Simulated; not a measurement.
# Al on the P site in AlPO₄: how the atoms around it move

Al on the P site in AlPO₄, a crystal with space group P3₁21: neutral, in a supercell of 72 atoms whose total spin moment was set to 2 μB. The atoms were relaxed with PBEsol.

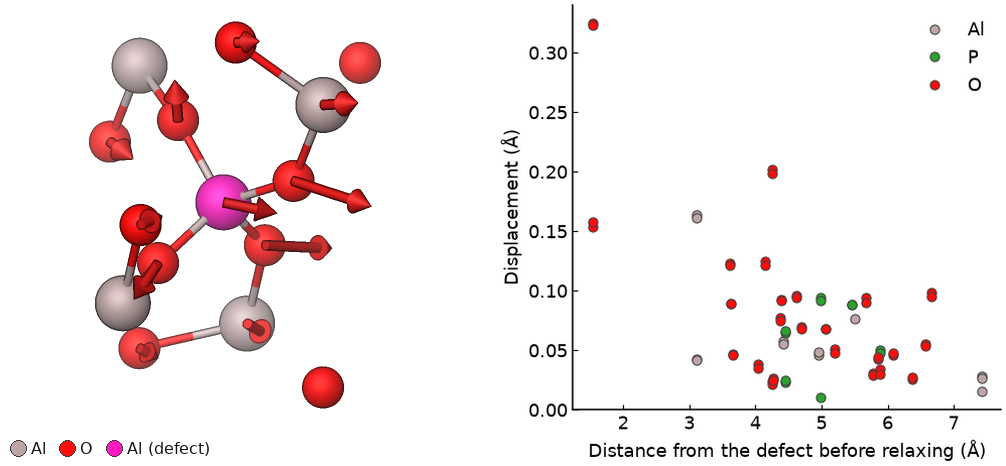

Left: the surroundings of the defect before relaxing, with arrows 5 times as long as the displacements. Right: how far each other atom moves.

The nearest neighbours of the Al atom are four O. Their distance from it grows from 1.54 to 1.73 Å on average. Al itself leaves the site's centre by 0.18 Å. The largest displacement of another atom is 0.32 Å; beyond 5.0 Å, half the shortest distance between a defect and its periodic image, no atom moves by more than 0.10 Å.

The run (relaxation of atoms, PBEsol, spin-polarised, Al13P11O48, 72 atoms, k-mesh 1×1×1, cutoff 420 eV) took 4.1 min on 4 threads of Arm Neoverse V1, shared host.
